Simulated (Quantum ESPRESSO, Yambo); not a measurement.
# Quasiparticle gap of BP (P6_3mc) in Yambo, part 3 of 3

Wanted: ground state, empty states, screening and self-energy for BP (P6_3mc).

Quantum ESPRESSO 7.5 and Yambo 5.3.0; LDA and many-body steps on it, plane waves. Known limits of the many-body steps: not at the basis limit; coarse k mesh.

So far. Step 3 (Bands along the symmetry lines): The gap is 0.925 eV, as in the run before at this level. Step 4 (Empty states on the mesh, 6×6×4 mesh, 76 bands): On this mesh the gap is 0.925 eV.

### 6. Screening and self-energy, 6×6×4 mesh, 76 bands, screening to 122.5 eV

G0W0 replaces the xc potential by the self-energy, built once from these orbitals. Only a window of levels is corrected, while the sums run over the empty bands that the input names.

This step: G0W0 on LDA, plane waves, norm-conserving pseudopotentials.

gw1.in

```
HF_and_locXC
gw0
dyson
ppa
em1d
rim_cut
RandQpts= 1000000
RandGvec= 1 RL
EXXRLvcs= 68 Ry
VXCRLvcs= 272 Ry
Chimod= "HARTREE"
% BndsRnXp
 1 | 76 |
%
NGsBlkXp= 9 Ry
% LongDrXp
 1 | 1 | 1 |
%
% GbndRnge
 1 | 76 |
%
DysSolver= "n"
ExtendOut
PPAPntXp= 27.21138 eV
% QPkrange
 1 | 24 | 4 | 13 |
%
```

The run is started by

```
> OMP_NUM_THREADS=1 mpirun -n 4 yambo -F gw1.in -J gw1 -C gw1 > gw1.log
```

Output:

```text
 Yambo, version 5.3.0

 [02] CORE Variables Setup
 =========================

  [... cell, symmetries and grids as in the set-up ...]

  [02.05] Energies & Occupations
  ==============================

  [X] === General ===
  [X] Electronic Temperature                        :  0.000000  0.000000 [eV K]
  [X] Bosonic    Temperature                        :  0.000000  0.000000 [eV K]
  [X] Finite Temperature mode                       : no
  [X] El. density                                   :  0.34356E+24 [cm-3]
  [X] Fermi Level                                   :  9.373472 [eV]

  [X] === Gaps and Widths ===
  [X] Conduction Band Min                           :  0.924998 [eV]
  [X] Valence Band Max                              :  0.000000 [eV]
  [X] Filled Bands                                  :   8
  [X] Empty Bands                                   :    9   76
  [X] Direct Gap                                    :  2.729510 [eV]
  [X] Direct Gap localized at k                     :  1
  [X] Indirect Gap                                  :  0.924998 [eV]
  [X] Indirect Gap between kpts                     :   1  19
  [X] Last valence band width                       :  4.813352 [eV]
  [X] 1st conduction band width                     :  2.849496 [eV]

 [03] Transferred momenta grid and indexing
 ==========================================

 IBZ Q-points                                      :  24
 BZ  Q-points                                      :  144

 K/Q-points units:
 rlu = crystal or reduced units; cc = cartesian coordinates; iku = interal k-units

 Q [ 1]         [rlu]:  0.000000  0.000000  0.000000
 Q [ 2]         [rlu]:  0.000000  0.000000  0.250000
 Q [ 3]         [rlu]:  0.000000  0.000000 -0.500000
 Q [ 4]         [rlu]: -0.21302E-16  0.16667       0.0000
 Q [ 5]         [rlu]: -0.21302E-16  0.16667      0.25000
 Q [ 6]         [rlu]: -0.21302E-16  0.16667     -0.50000
 Q [ 7]         [rlu]: -0.42605E-16  0.33333       0.0000
 Q [ 8]         [rlu]: -0.42605E-16  0.33333      0.25000
 Q [ 9]         [rlu]: -0.42605E-16  0.33333     -0.50000
 Q [10]         [rlu]:  0.63907E-16 -0.50000       0.0000
     [... 12 further rows ...]
 Q [23]         [rlu]:  0.42605E-16 -0.33333      0.25000
 Q [24]         [rlu]: -0.166667 -0.333333  0.250000

 [04] Coloumb potential Random Integration (RIM)
 ===============================================

  [04.01] RIM initialization
  ==========================

  * Diagonal components only detected *

  8 x (sBL volume)        :  0.043849 [a.u.]
  sBZ random points       :  1000000
  Points outside the sBZ  :   7980387
  RL volume               :  0.789274 [a.u.]
  Integrated volume       :  0.791214 [a.u.]

  [04.02] RIM integrals
  =====================

  Gamma point sphere radius             :  0.063964 [a.u.]
  Points outside the sphere             :   800056
  [Int_sBZ(q=0) 1/q^2]*(Vol_sBZ)^(-1/3) =:  7.692461
                                 should be <:  7.795600

  Summary of Coulomb integrals for non-metallic bands |Q|[au] RIM/Bare

  Q [1] 0.100000E-4 0.986770 * Q [2] 0.157130 0.983800
  Q [4] 0.200696 1.089772 * Q [5] 0.254889 1.048005
  Q [22] 0.254889 1.047014 * Q [3] 0.314260 1.005531
  Q [13] 0.347615 1.032401 * Q [6] 0.372878 1.013889
  Q [14] 0.381479 1.024665 * Q [7] 0.401391 1.024728
  Q [23] 0.431051 1.019655 * Q [8] 0.431051 1.020052
  Q [15] 0.468610 1.013570 * Q [9] 0.509779 1.012524
  Q [16] 0.530991 1.015258 * Q [24] 0.553752 1.013119
  Q [17] 0.553752 1.013489 * Q [10] 0.602087 1.012158
  Q [18] 0.617017 1.010210 * Q [11] 0.622253 1.011014
  Q [12] 0.679167 1.008954 * Q [19] 0.695230 1.009963
  Q [20] 0.712765 1.009290 * Q [21] 0.762957 1.007970

 [05] Dipoles
 ============

  [05.01] Setup: observables and procedures
  =========================================

  [WARNING] [x,Vnl] slows the Dipoles computation. To neglect it rename the ns.kb_pp file

 [06] Dynamic Dielectric Matrix (PPA)
 ====================================

 [WR./gw1//ndb.pp]---------------------------------------------------------------
  Brillouin Zone Q/K grids (IBZ/BZ)                :   24  144   24  144
  RL vectors                                       :   3887 [WF]
  Coulomb cutoff potential                         : none
  Electronic Temperature                           :  0.000000 [K]
  Bosonic    Temperature                           :  0.000000 [K]
  PPA    diel. fun.  energies                      : Slater exchange(X)+Perdew & Wang(C)
  wavefunctions                                    : Slater exchange(X)+Perdew & Wang(C)
  Global Gauge                                     : length
  X matrix size                                    :  147
  X band range                                     :    1   76
  X e/h energy range                               : -1.000000 -1.000000 [eV]
  X Time ordering                                  : R
  X Hxc Kernel                                     : HARTREE
  X Drude frequency                                :  0.000000  0.000000
  X poles                                          :  100.0000 [o/o]
  RL vectors in the sum                            :   3887
  [r,Vnl] included                                 : yes
  Field direction                                  :  0.577350E-5  0.577350E-5  0.577350E-5
  BZ energy Double Grid                            : no
  BZ energy DbGd points                            : 0
  BZ Q point size factor                           : -1.000000
  X Optical Averaged directions                    : none

 [07] Local Exchange-Correlation + Non-Local Fock
 ================================================

 [VXC] Plane waves :  23789
 [EXS] Plane waves :  2985

 QP @ state[ 1 ] K range:   1  24
 QP @ state[ 1 ] b range:   4  13

 [xc] Functional : Slater exchange(X)+Perdew & Wang(C)
 [xc] LIBXC used to calculate xc functional
  PP Number of Atomic Species                      :  2
  NLCC RL compoments                               :  23789
  PP Number of Atomic Species                      :  2
  NLCC RL compoments                               :  23789

 [xc] E_xc :  -5.612674 [Ha]
      E_xc :  -11.22535 [Ry]

  Local XC kind (lXC) : Slater exchange(X)+Perdew & Wang(C)
  Non-Local XC kind (nlXC) : Hartree-Fock

  Corrections @ K [1] :  [eV]
 <4|nlXC|4> = -15.44233  0.36514E-17 <4|lXC|4> = -12.94601  0.56645E-15
 <5|nlXC|5> = -15.44228 -0.11110E-16 <5|lXC|5> = -12.94601  0.18882E-15
 <6|nlXC|6> = -14.74684  0.10071E-16 <6|lXC|6> = -13.14707  0.18882E-15
 <7|nlXC|7> = -14.97575 -0.12686E-16 <7|lXC|7> = -13.34359 -0.18882E-15
 <8|nlXC|8> = -14.97570  0.38562E-17 <8|lXC|8> = -13.34359  0.000000
 <9|nlXC|9> = -7.160091  0.18038E-18 <9|lXC|9> = -11.84206  0.18882E-15
 <10|nlXC|10> = -7.160185 -0.45564E-17 <10|lXC|10> = -11.84206  0.18882E-15
 <11|nlXC|11> = -7.241878  0.75254E-18 <11|lXC|11> = -12.02918  0.18882E-15
 <12|nlXC|12> = -7.130416 -0.24372E-17 <12|lXC|12> = -12.15918 -0.94408E-16
 <13|nlXC|13> = -6.450798  0.12100E-17 <13|lXC|13> = -12.15002  0.000000

  Corrections @ K [2] :  [eV]
[...]
Corrections @ K [3] :  [eV]
[...]
Corrections @ K [4] :  [eV]
[...]
Corrections @ K [5] :  [eV]
[...]
[... 18 further k-points ...]
  Corrections @ K [24] :  [eV]
[...]
<9|nlXC|9> = -6.455125 -0.36027E-18 <9|lXC|9> = -11.16481  0.47204E-16
 <10|nlXC|10> = -6.334334 -0.10055E-17 <10|lXC|10> = -11.51075 -0.44254E-17
 <11|nlXC|11> = -6.335507  0.51879E-18 <11|lXC|11> = -11.56375 -0.28323E-15
 <12|nlXC|12> = -6.284907  0.43158E-19 <12|lXC|12> = -12.02863 -0.70806E-16
 <13|nlXC|13> = -6.074610 -0.82385E-19 <13|lXC|13> = -11.84387 -0.35403E-16

  [07.01] Hartree-Fock occupations report
  =======================================

  [Hartree-Fock] === General ===
  [Hartree-Fock] Electronic Temperature             :  0.000000  0.000000 [eV K]
  [Hartree-Fock] Bosonic    Temperature             :  0.000000  0.000000 [eV K]
  [Hartree-Fock] Finite Temperature mode            : no
  [Hartree-Fock] El. density                        :  0.34356E+24 [cm-3]
  [Hartree-Fock] Fermi Level                        :  9.373472 [eV]

  [Hartree-Fock] === Gaps and Widths ===
  [Hartree-Fock] Conduction Band Min                :  5.216581 [eV]
  [Hartree-Fock] Valence Band Max                   : -1.632119 [eV]
  [Hartree-Fock] Filled Bands                       :   8
  [Hartree-Fock] Empty Bands                        :    9   76
  [Hartree-Fock] Direct Gap                         :  9.043594 [eV]
  [Hartree-Fock] Direct Gap localized at k          :  1
  [Hartree-Fock] Indirect Gap                       :  6.848700 [eV]
  [Hartree-Fock] Indirect Gap between kpts          :   1  19
  [Hartree-Fock] Last valence band width            :  6.663032 [eV]
  [Hartree-Fock] 1st conduction band width          :  3.541409 [eV]

 [08] Dyson equation: Newton solver
 ==================================

  [08.01] G0W0 (W PPA)
  ====================

  [  GW  ] Bands range     :    1   76
  [GW/PPA] G damping       :  0.100000 [eV]

  QP @ state[ 1 ] K range:   1  24
  QP @ state[ 1 ] b range:   4  13

   Sc/G bands                                       :    1   76
   Sc/G damping                                     :  0.100000 ev
   Sc bands terminator                              : no
   Sx RL components                                 :  2985

   QP @ state[ 1 ] K range                          :   1  24
   QP @ state[ 1 ] b range                          :   4  13
   GF energies kind                                 : Slater exchange(X)+Perdew & Wang(C)
   GF WF`s kind                                     : Slater exchange(X)+Perdew & Wang(C)
   Xs energies kind                                 : Slater exchange(X)+Perdew & Wang(C)
   Xs WF`s kind                                     : Slater exchange(X)+Perdew & Wang(C)

 [11] Game Over & Game summary
```

This step gave:

```yaml
g0w0_gap_on_the_mesh: 1.700 eV
starting_gap_on_the_mesh: 0.9250 eV
k_of_the_valence_top: 0, 0, 0
k_of_the_conduction_bottom: 0.3333, 0.3333, 0
least_direct_g0w0_gap_on_the_computed_points: 3.555 eV
z_at_the_valence_top: 0.7968
z_at_the_conduction_bottom: 0.8159
```

The gap on the mesh goes from 0.92 eV to 1.70 eV, a correction of +0.77 eV.

Limits: finite bands, cutoff and mesh; coarse k mesh. v1 is the top filled band, c1 the lowest empty one. The levels before and after the correction (eV, zero at the valence-band top of each column):

```csv
,conduction bottom,valence top
Kohn-Sham,0.92,0.00
G0W0,1.70,0.00
```

```csv
,level,energy (eV)
Kohn-Sham,Γ v3,-0.437
Kohn-Sham,Γ v2-v1,0.000
Kohn-Sham,Γ c1-c2,2.730
Kohn-Sham,Γ c3,3.175
Kohn-Sham,(0.333 0.333 0) v3-v2,-5.023
Kohn-Sham,(0.333 0.333 0) v1,-4.813
Kohn-Sham,(0.333 0.333 0) c1,0.925
Kohn-Sham,(0.333 0.333 0) c2-c3,7.272
G0W0,Γ v3,-0.447
G0W0,Γ v2-v1,0.000
G0W0,Γ c1-c2,3.555
G0W0,Γ c3,4.027
G0W0,(0.333 0.333 0) v3-v2,-5.251
G0W0,(0.333 0.333 0) v1,-5.043
G0W0,(0.333 0.333 0) c1,1.700
G0W0,(0.333 0.333 0) c2-c3,8.334
```

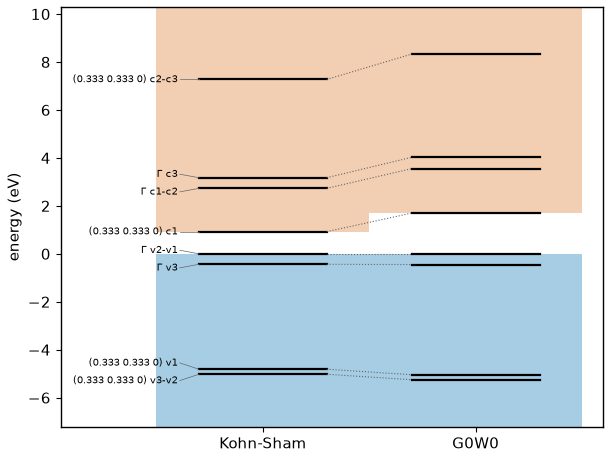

Levels before and after the correction. Shaded: valence and conduction bands.

### 7. Where the time went

Times are wall times on the hardware named with each run, good to a factor of about two.

```csv
step,time,memory (GiB)
ground state,4.3 s,0.23
bands along the symmetry lines,4.9 s,0.21
empty states on the mesh,9 s,0.27
```

### 8. Outcome

- LDA gap: 0.92 eV, indirect
- G0W0 gap on the mesh: 1.70 eV
- GW settings: 6×6×4 mesh, 76 bands, screening to 122.5 eV, Godby-Needs plasmon pole
- known limits: not at the basis limit; coarse k mesh

**Reading.** G0W0 moves the gap on the mesh from 0.92 eV to 1.70 eV (+0.77 eV), with Z of 0.80 and 0.82 at the edges. The dearest step here is «screening and self-energy». Bands and cutoff are finite, so the gap is not at the basis limit. The miss can reach some tenths of an eV and take either sign; the mesh is an error of its own. The 6×6×4 mesh is coarse for this cell, which bears on the long-range parts of exchange and screening.

[Paths, hosts, dates, memory and timing lines, banners, echoed tables and standing remarks are left out of the program output.]

[Logs are printed without paths, hosts, clocks, repeated set-up lines and the standing remarks that a program may print on its own settings, such as how far it seeks lower states.]

[Runs of the session that timed out or met a known fault of the program may be left out.]

[Hosts, paths, dates, database ids (printed as entryN), source tags and the programs' standing remarks are cut or masked in the printed files.]
